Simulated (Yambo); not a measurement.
System: diamond-type Ge, space group Fd-3m (No. 227), 2 atoms in the primitive cell, volume scaled by a factor 0.96; cubic a = 5.581 Å. Starting point: LDA, PseudoDojo 0.4.1 SR LDA stringent, no spin polarisation, no spin-orbit coupling, 4×4×4 k mesh, 1687 eV cutoff, fixed occupations (Yambo 5.3.0). Many-body step: G0W0 with frequency dependence of W plasmon pole, bands in the response 52, bands in the self-energy 52, cutoff of the response matrix 8 Ry and cutoff of exchange and Vxc 124 Ry.

In LDA the smallest gap over these k points is 0.17 eV, with direct gaps of 0.18 eV at Γ and 1.64 eV at L.

> What does G0W0 give?

Over the k points that were corrected, the smallest gap goes from 0.17 eV in LDA (Γ to L) to 0.75 eV in G0W0 (Γ to L), a change of +0.58 eV. Counted from the valence top, the lowest empty level moves by +1.09 eV at Γ and +0.58 eV at L: a spread of 0.51 eV on a mean of 0.83 eV, so one scissor shift doesn't describe this level. Only one empty level a point was corrected, so a higher one could drop under them. The top filled level also moves against the valence top, by −0.11 eV at L. The quasiparticle weight (renormalisation factor) lies between 0.80 and 0.81 for the top filled and first empty levels.

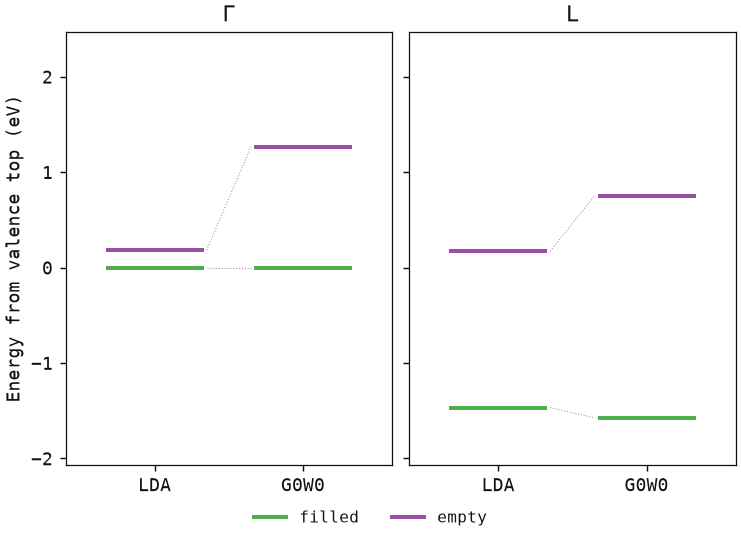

Levels at Γ and L in LDA and in G0W0, each set counted from its own valence top. Only the states that were corrected are drawn, so degenerate partners can be missing.

```csv
k point,LDA direct gap (eV),G0W0 direct gap (eV)
Γ,0.18,1.27
L,1.64,2.33
```

The k mesh is coarse (spacing up to 0.49 Å⁻¹), so the values aren't converged. The screening block or the number of bands is too small for a converged GW gap. Spin-orbit coupling is left out, which matters for Ge. Bands, cutoffs and mesh are finite, so these values aren't at the basis limit.

Timing: the Yambo run behind this (2 atoms in its input) took 3.2 min on one thread of Arm Neoverse V1. The host was shared with other jobs, which can slow a run. The ground-state run before it isn't counted.
